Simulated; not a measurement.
# AgF (SMILES [F][Ag]): functionals against CCSD(T) at one geometry

The atoms stand at a structure displaced at random from a GFN2-xTB minimum. How far do the functionals agree with CCSD(T) there?

Program: an electronic-structure code, Gaussian basis. Level of theory: single points in def2-TZVPP. These are calculated values, not measurements.

Cores are frozen in the correlated methods. Filled d shells of the heavier atoms are correlated. Core potentials replace the inner electrons past krypton, and spin-orbit coupling is left out.

## Step 1: The system as given

SMILES `[F][Ag]`, 2 atoms, charge 0, spin multiplicity 1.

Atoms are counted from 1 here; the program's logs count them from 0.

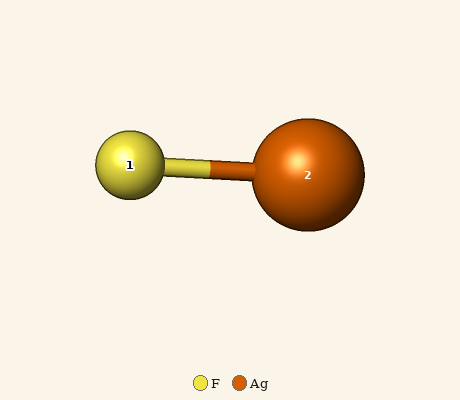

As it starts; fluorine yellow, silver orange; atoms are numbered from 1 in the order of the file.

Coordinates:

```mol
AgF
  3D, bonds by distance, orders not assigned

  2  1  0  0  0  0  0  0  0  0999 V2000
    0.8178   -0.3528    0.5343 F   0  0
   -0.7758    0.3114   -0.2902 Ag  0  0
  1  2  8  0
M  END
```

## Step 2: CCSD(T)/def2-TZVPP

Input file run/in.yaml:

```yaml
crystal:
  periodic: [false, false, false]
  atoms:
    - {symbol: F, position_ang: [0.817800, -0.352800, 0.534300]}
    - {symbol: Ag, position_ang: [-0.775800, 0.311400, -0.290200]}
basis:
  gaussian: {orbitals: def2-TZVPP}
correlation: {method: ccsd_t}
output: {forces: true}
```

On the command line:

```bash
dft run in.yaml --threads 4 --pin off --events-out ev --progress --plain --max-ram 5222MiB
```

Standard output, cut to the lines that bear on the results:

```text
Functional definition: HF
  name "HF"
  cite "Fock, Z. Phys. 61, 126 (1930) doi:10.1007/BF01340294"
  parent pbe
[...]
604 factors; integrals over basis functions are off by at most 1.4e-3 eV
[...]
mean field -6682.75935322 eV, -245.5868764939 hartree, gradient 9.6e-6 eV, S^2 0.000000; 0 other end points of the search recorded, 0 dependent functions left out
1 core orbitals not correlated: weight in the atoms' cores, before any rotation towards them, 1.000 or more for the frozen orbitals, at most 0.000 for the correlated occupied ones
reference -6682.75935322 eV, -245.5868764939 hartree; 13, 13 occupied and 73, 73 virtual orbitals, 604 factors
second order -25.03101383 eV of doubles, -0.00000000 eV of singles
cycle   1  -23.51408041 eV  change     1.5e0 eV  update   1.3e-1
[...]
cycle  14  -24.14586847 eV  change    1.8e-5 eV  update   4.7e-6
perturbative correction -0.70688768 eV, -0.0259776432 hartree
[...]
Total energy: -6707.61210937 eV, -246.5001984367 hartree
Atom 0 at     0.817800    -0.352800     0.534300 Å, force     1.051997    -0.438464     0.544284 eV/Å
Atom 1 at    -0.775800     0.311400    -0.290200 Å, force    -1.051997     0.438464    -0.544284 eV/Å
Dipole moment:    -0.990902     0.413000    -0.512675 e Å
```

Run time: 22 s. Hardware: 4 threads of Arm Neoverse N1, shared host; peak memory 0.44 GiB.

## Step 3: PBE0-D4/def2-TZVPP

run/in.yaml: that of step 2 with these lines changed.

```diff
@@ -7,3 +7,3 @@
   gaussian: {orbitals: def2-TZVPP}
-correlation: {method: ccsd_t}
-output: {forces: true}
+hamiltonian: {xc: pbe0, dispersion: d4}
+output: {forces: true, orbitals: {seedname: orbitals}}
```

On the command line:

```bash
dft run in.yaml --threads 4 --pin off --events-out ev --progress --plain --max-ram 5222MiB
```

Standard output, cut to the lines that bear on the results:

```text
Functional definition: PBE0
  name "PBE0"
  cite "Adamo & Barone, J. Chem. Phys. 110, 6158 (1999) doi:10.1063/1.478522"
  cite "Perdew, Burke & Ernzerhof, Phys. Rev. Lett. 77, 3865 (1996) doi:10.1103/PhysRevLett.77.3865"
[... 1 set-up line as earlier in the session ...]
[...]
542 factors; their error is unknown
[...]
mean field -6714.66747906 eV, -246.7594784904 hartree, gradient 4.8e-6 eV, S^2 0.000000; 0 other end points of the search recorded, 0 dependent functions left out
[...]
reference -6714.66751334 eV, -246.7594797501 hartree; 14, 14 occupied and 73, 73 virtual orbitals, 542 factors
Total energy: -6714.68163734 eV, -246.7599987974 hartree
Atom 0 at     0.817800    -0.352800     0.534300 Å, force     1.021677    -0.425827     0.528597 eV/Å
Atom 1 at    -0.775800     0.311400    -0.290200 Å, force    -1.021677     0.425827    -0.528597 eV/Å
Dipole moment:    -0.941641     0.392468    -0.487188 e Å
```

Run time: 1.4 s. Hardware: 4 threads of Arm Neoverse N1, shared host; peak memory 0.13 GiB.

## Step 4: wB97M-V/def2-TZVPP

run/in.yaml: that of step 3 with these lines changed.

```diff
@@ -7,3 +7,3 @@
   gaussian: {orbitals: def2-TZVPP}
-hamiltonian: {xc: pbe0, dispersion: d4}
-output: {forces: true, orbitals: {seedname: orbitals}}
+hamiltonian: {xc: {name: wB97M-V}}
+output: {forces: true}
```

On the command line:

```bash
dft run in.yaml --threads 4 --pin off --events-out ev --progress --plain --max-ram 5222MiB
```

Standard output, cut to the lines that bear on the results:

```text
Functional definition: wB97M-V
  name "wB97M-V"
  cite "Mardirossian & Head-Gordon, J. Chem. Phys. 144, 214110 (2016) doi:10.1063/1.4952647"
  cite "Becke, J. Chem. Phys. 107, 8554 (1997) doi:10.1063/1.475007"
  cite "Vydrov & Van Voorhis, J. Chem. Phys. 133, 244103 (2010) doi:10.1063/1.3521275"
  # Of w^i u^j: cxij and so on, Table III.
[...]
  gx(w, u) = 1 - cx + cx01*u + cx10*w
  gss(w, u) = css00 + css04*u^4 + css10*w + css20*w^2 + css43*w^4*u^3
  gos(w, u) = cos00 + cos10*w + (cos20 + cos21*u)*w^2 + (cos60 + cos61*u)*w^6
[...]
      + integral(e_c_pw_mod_opposite_spin*gos(b97_w_opposite, b97_u_opposite)) + vv10(b, c)
513 factors; their error is unknown
96 factors; integrals over basis functions are off by at most 1.9e-5 eV
[...]
mean field -6715.02504644 eV, -246.7726188492 hartree, gradient 5.9e-6 eV, S^2 0.000000; 0 other end points of the search recorded, 0 dependent functions left out
[...]
reference -6715.02510035 eV, -246.7726208304 hartree; 14, 14 occupied and 73, 73 virtual orbitals, 513 factors
Total energy: -6715.02510035 eV, -246.7726208304 hartree
Atom 0 at     0.817800    -0.352800     0.534300 Å, force     1.192549    -0.497045     0.617003 eV/Å
Atom 1 at    -0.775800     0.311400    -0.290200 Å, force    -1.192549     0.497045    -0.617003 eV/Å
Dipole moment:    -0.977253     0.407311    -0.505613 e Å
```

It took 3 s on 4 threads of Arm Neoverse N1, shared host; peak memory 0.17 GiB.

## Step 5: r2SCAN-D4/def2-TZVPP

run/in.yaml: that of step 4 with these lines changed.

```diff
@@ -7,3 +7,3 @@
   gaussian: {orbitals: def2-TZVPP}
-hamiltonian: {xc: {name: wB97M-V}}
+hamiltonian: {xc: r2scan, dispersion: d4}
 output: {forces: true}
```

On the command line:

```bash
dft run in.yaml --threads 4 --pin off --events-out ev --progress --plain --max-ram 5222MiB
```

Standard output, cut to the lines that bear on the results:

```text
Functional definition: r2SCAN
  name "r2SCAN"
  cite "Furness, Kaplan, Ning, Perdew & Sun, J. Phys. Chem. Lett. 11, 8208 (2020) doi:10.1021/acs.jpclett.0c02405"
  cite "Furness, Kaplan, Ning, Perdew & Sun, J. Phys. Chem. Lett. 11, 9248 (2020) doi:10.1021/acs.jpclett.0c03077"
  parent r2scan
[...]
500 factors; their error is unknown
[...]
mean field -6717.64423009 eV, -246.8688720730 hartree, gradient 9.5e-6 eV, S^2 0.000000; 0 other end points of the search recorded, 0 dependent functions left out
[...]
reference -6717.64424624 eV, -246.8688726666 hartree; 14, 14 occupied and 73, 73 virtual orbitals, 500 factors
Total energy: -6717.64770908 eV, -246.8689999235 hartree
Atom 0 at     0.817800    -0.352800     0.534300 Å, force     0.850840    -0.354623     0.440209 eV/Å
Atom 1 at    -0.775800     0.311400    -0.290200 Å, force    -0.850840     0.354623    -0.440209 eV/Å
Dipole moment:    -0.886103     0.369321    -0.458454 e Å
```

Wall time 1.6 s (4 threads of Arm Neoverse N1, shared host); peak memory 0.13 GiB.

## Step 6: PBE-D4/def2-TZVPP

run/in.yaml: that of step 5 with these lines changed.

```diff
@@ -7,3 +7,3 @@
   gaussian: {orbitals: def2-TZVPP}
-hamiltonian: {xc: r2scan, dispersion: d4}
+hamiltonian: {xc: pbe, dispersion: d4}
 output: {forces: true}
```

On the command line:

```bash
dft run in.yaml --threads 4 --pin off --events-out ev --progress --plain --max-ram 5222MiB
```

Standard output, cut to the lines that bear on the results:

```text
Functional definition: PBE
  name "PBE"
[... 2 set-up lines as earlier in the session ...]
[...]
500 factors; their error is unknown
[...]
mean field -6715.29833632 eV, -246.7826620669 hartree, gradient 4.9e-5 eV, S^2 0.000000; 0 other end points of the search recorded, 0 dependent functions left out
[...]
reference -6715.29837962 eV, -246.7826636582 hartree; 14, 14 occupied and 73, 73 virtual orbitals, 500 factors
Total energy: -6715.31553987 eV, -246.7832942860 hartree
Atom 0 at     0.817800    -0.352800     0.534300 Å, force     1.049304    -0.437342     0.542891 eV/Å
Atom 1 at    -0.775800     0.311400    -0.290200 Å, force    -1.049304     0.437342    -0.542891 eV/Å
Dipole moment:    -0.825565     0.344089    -0.427132 e Å
```

Wall time 0.75 s (4 threads of Arm Neoverse N1, shared host); peak memory 0.12 GiB.

## Step 7: BLYP-D4/def2-TZVPP

run/in.yaml: that of step 6 with these lines changed.

```diff
@@ -7,3 +7,3 @@
   gaussian: {orbitals: def2-TZVPP}
-hamiltonian: {xc: pbe, dispersion: d4}
+hamiltonian: {xc: {name: BLYP}, dispersion: d4}
 output: {forces: true}
```

On the command line:

```bash
dft run in.yaml --threads 4 --pin off --events-out ev --progress --plain --max-ram 5222MiB
```

Standard output, cut to the lines that bear on the results:

```text
Functional definition: BLYP
  name "BLYP"
  cite "Becke, Phys. Rev. A 38, 3098 (1988) doi:10.1103/PhysRevA.38.3098"
  cite "Lee, Yang & Parr, Phys. Rev. B 37, 785 (1988) doi:10.1103/PhysRevB.37.785"
[...]
500 factors; their error is unknown
[...]
mean field -6716.58358374 eV, -246.8298940385 hartree, gradient 4.8e-5 eV, S^2 0.000000; 0 other end points of the search recorded, 0 dependent functions left out
[...]
reference -6716.58384207 eV, -246.8299035320 hartree; 14, 14 occupied and 73, 73 virtual orbitals, 500 factors
Total energy: -6716.62310542 eV, -246.8313464337 hartree
Atom 0 at     0.817800    -0.352800     0.534300 Å, force     1.254286    -0.522777     0.648945 eV/Å
Atom 1 at    -0.775800     0.311400    -0.290200 Å, force    -1.254286     0.522777    -0.648945 eV/Å
Dipole moment:    -0.813553     0.339083    -0.420918 e Å
```

It took 0.8 s on 4 threads of Arm Neoverse N1, shared host; peak memory 0.12 GiB.

## Step 8: BHLYP-D4/def2-TZVPP

run/in.yaml: that of step 7 with these lines changed.

```diff
@@ -7,3 +7,3 @@
   gaussian: {orbitals: def2-TZVPP}
-hamiltonian: {xc: {name: BLYP}, dispersion: d4}
+hamiltonian: {xc: {name: BHLYP}, dispersion: d4}
 output: {forces: true}
```

On the command line:

```bash
dft run in.yaml --threads 4 --pin off --events-out ev --progress --plain --max-ram 5222MiB
```

Standard output, cut to the lines that bear on the results:

```text
Functional definition: BHLYP
  name "BHLYP"
  cite "Becke, J. Chem. Phys. 98, 1372 (1993) doi:10.1063/1.464304"
[... 2 set-up lines as earlier in the session ...]
[...]
618 factors; their error is unknown
[...]
mean field -6713.80149543 eV, -246.7276541790 hartree, gradient 1.0e-5 eV, S^2 0.000000; 0 other end points of the search recorded, 0 dependent functions left out
[...]
reference -6713.80163209 eV, -246.7276592011 hartree; 14, 14 occupied and 73, 73 virtual orbitals, 618 factors
Total energy: -6713.82460993 eV, -246.7285036213 hartree
Atom 0 at     0.817800    -0.352800     0.534300 Å, force     1.208370    -0.503639     0.625189 eV/Å
Atom 1 at    -0.775800     0.311400    -0.290200 Å, force    -1.208370     0.503639    -0.625189 eV/Å
Dipole moment:    -1.022831     0.426308    -0.529195 e Å
```

Run time: 0.85 s. Hardware: 4 threads of Arm Neoverse N1, shared host; peak memory 0.13 GiB.

## Step 9: Comparison

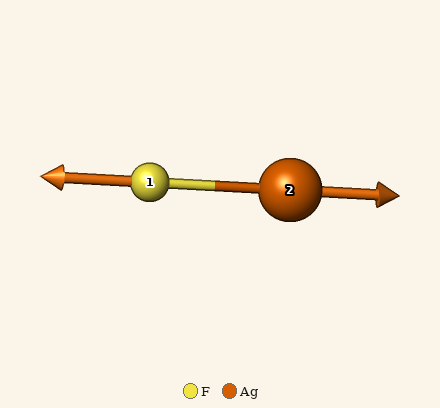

Forces at CCSD(T); the longest arrow is 1.26 eV/Å.

```
   method  RMS force component (eV/Å)  RMS error against CCSD(T) (eV/Å)  angle to CCSD(T) forces (°)  dipole (D)
  CCSD(T)                       0.729                         reference                    reference        5.71
  PBE0-D4                       0.708                             0.021                          0.0        5.43
  wB97M-V                       0.827                             0.097                          0.0        5.64
r2SCAN-D4                       0.590                             0.139                          0.0        5.11
   PBE-D4                       0.727                             0.002                          0.0        4.76
  BLYP-D4                       0.869                             0.140                          0.0        4.69
 BHLYP-D4                       0.838                             0.108                          0.0        5.90
```

Energy less the free neutral atoms in their ground states at the same level (atoms from separate runs):

Differences are taken before rounding.

```csv
method,rung,energy less atoms (kcal/mol),from CCSD(T) (kcal/mol)
PBE-D4,GGA,-82.1,-8.4
BLYP-D4,GGA,-79.6,-6.0
r2SCAN-D4,meta-GGA,-78.3,-4.7
PBE0-D4,hybrid,-73.6,0.0
BHLYP-D4,hybrid,-65.8,+7.8
wB97M-V,range-separated hybrid,-80.7,-7.1
Hartree-Fock,wavefunction,-36.5,+37.1
MP2,wavefunction,-79.3,-5.7
CCSD,wavefunction,-70.6,+3.0
CCSD(T),wavefunction,-73.6,0
```

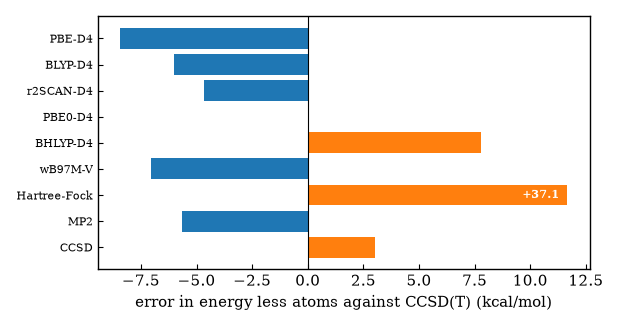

How far each level lands from CCSD(T). Bars with a number in them are cut short.

What each level took, beside its miss in the forces (shared host):

| method | time | RMS force error (eV/Å) |
| --- | --- | --- |
| CCSD(T) | 22 s | 0 |
| PBE0-D4 | 1.4 s | 0.021 |
| wB97M-V | 3 s | 0.097 |
| r2SCAN-D4 | 1.6 s | 0.139 |
| PBE-D4 | 0.75 s | 0.002 |
| BLYP-D4 | 0.8 s | 0.140 |
| BHLYP-D4 | 0.85 s | 0.108 |

## Step 10: Outcome

| quantity | value |
| --- | --- |
| energy less free atoms, CCSD(T)/def2-TZVPP | -73.6 kcal/mol |
| RMS force component | 0.590 to 0.869 eV/Å over the methods |
| RMS force error | PBE0-D4 0.021, wB97M-V 0.097, r2SCAN-D4 0.139, PBE-D4 0.002, BLYP-D4 0.140, BHLYP-D4 0.108 eV/Å |
| HOMO and LUMO, PBE0-D4 | -7.88 and -3.07 eV |
| T1 diagnostic | 0.023 |

Against CCSD(T) the functionals' energies less atoms differ by -8.4 to +7.8 kcal/mol, PBE-D4 by -8.4 kcal/mol. The reference is not at the basis limit: in triple zeta CCSD(T) underbinds, which counts against methods that bind more; the gaps are no ranking. The forces of PBE-D4 come nearest to CCSD(T), those of BLYP-D4 are farthest. Frozen-core CCSD(T) forces in triple zeta carry basis errors of their own, and this is one geometry, so small gaps rank nothing.
